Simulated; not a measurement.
Input of the run:

```
crystal:
  lattice:
    - [8.0601468051, 0.0, 0.0]
    - [0.0, 5.6993844632, 0.0]
    - [0.0, 0.0, 24.0451101038]
  atoms:
    - { symbol: Ge, position: [0.25, 0.0, 0.3327079795] }
    - { symbol: Ge, position: [0.75, 0.0, 0.3327079795] }
    - { symbol: Ge, position: [0.5, 0.25, 0.3327079795] }
    - { symbol: Ge, position: [0.0, 0.25, 0.3327079795] }
    - { symbol: Ge, position: [0.5, 0.5, 0.4165103282] }
    - { symbol: Ge, position: [0.0, 0.5, 0.4165103282] }
    - { symbol: Ge, position: [0.75, 0.75, 0.4165103282] }
    - { symbol: Ge, position: [0.25, 0.75, 0.4165103282] }
    - { symbol: Ge, position: [0.7454290457, -0.0003458836, 0.5015100821] }
    - { symbol: Ge, position: [0.2509692128, -0.0169334049, 0.5052455891] }
    - { symbol: Ge, position: [0.0032196891, 0.233707743, 0.498671388] }
    - { symbol: Ge, position: [0.4951312245, 0.2568470221, 0.5026310079] }
    - { symbol: Ge, position: [0.0326221379, 0.5188638699, 0.5734000153] }
    - { symbol: Ge, position: [0.4832473218, 0.5334586331, 0.5854558547] }
    - { symbol: Ge, position: [0.2479623578, 0.8149434458, 0.6023834835] }
    - { symbol: Ge, position: [0.766458896, 0.7258754866, 0.582829509] }
basis:
  ecutwfc: 420
kpoints:
  mp_grid: { grid: [3, 4, 1] }
hamiltonian:
  xc: pbe
  dispersion: d3bj
scf:
  occupations: { method: gaussian, width: 0.1 }
output:
  forces: true
  eigenvalues: true
  write_density: true
  volumetric_format: npy
efield:
  axis: 3
  dipole_correction: true
  ramp_width: 0.04
```

Run as:
```bash
dft run input.yaml --threads 4 --pin off --max-ram 12288MiB --backend cpu --events-out ev --progress --plain --runs-dir out
```

What does the potential across the slab give for the work function?

The work function is 4.49 eV at the right face and 4.68 eV at the left. The vacuum levels differ by 0.19 eV, so the slab carries a dipole along its normal. The outermost atoms are 6.5 Å apart, which leaves 17.6 Å of vacuum in a cell 24.0 Å high.

The atoms aren't at rest in this cell (largest force 0.6 eV/Å), so the relaxed material can differ.

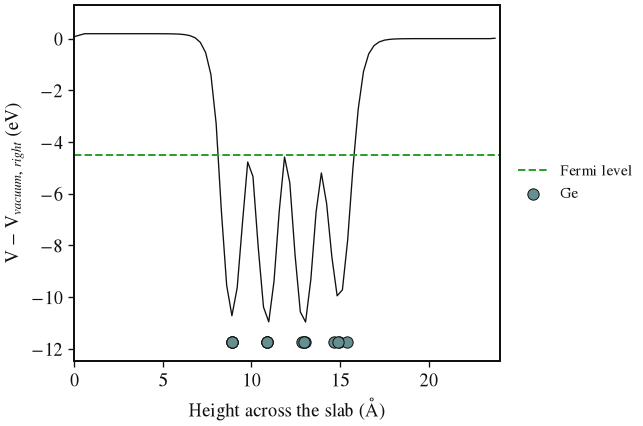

Plane-averaged electrostatic potential energy of an electron across the slab; circles at the bottom mark the heights of the atoms.

Run time: the PBE+D3(BJ) single point behind this (16 atoms in its input) took 7.5 s (wall time) on 4 threads of AMD EPYC 9R45 (Zen 5), with a peak memory of 2.8 GiB. The host was shared, and the program was a development build.
